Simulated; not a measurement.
# CaAu₅: crystal structure

CaAu₅, cubic, space group F4̄3m (No. 216), with a = 7.642 Å. Cell and atoms were relaxed with LDA.

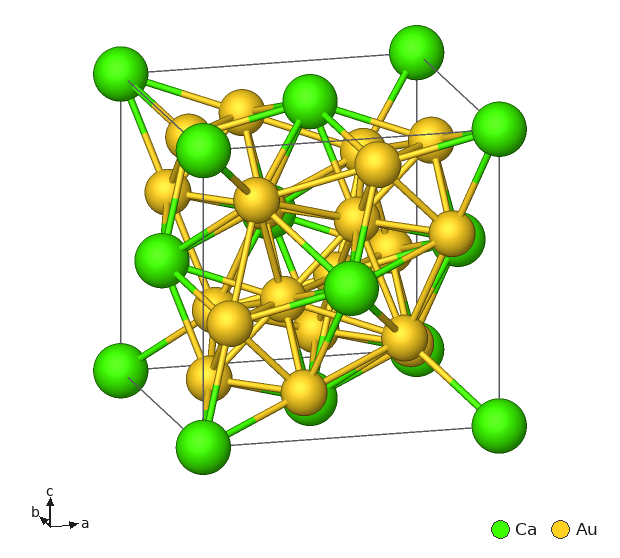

The frame is the conventional cell.

Around each Ca lie 16 Au, twelve at 3.17 Å and four at 3.31 Å. Of the 20 Au atoms in the cell, 16 have six Au and three Ca neighbours, six at 2.70–2.71 Å and three at 3.17 Å. The other 4 have twelve Au and four Ca neighbours, twelve at 3.17 Å and four at 3.31 Å.

With 4 formula units in a cell of 446.2 Å³ the density is 15.26 g/cm³. Whether CaAu₅ takes this structure at room conditions isn't tested here.

The run (cell relaxation, LDA, CaAu5, 6 atoms, k-mesh 9×9×9, cutoff 420 eV) took 79 s on 1 thread of Intel Xeon Platinum 8488C (Sapphire Rapids), shared host.
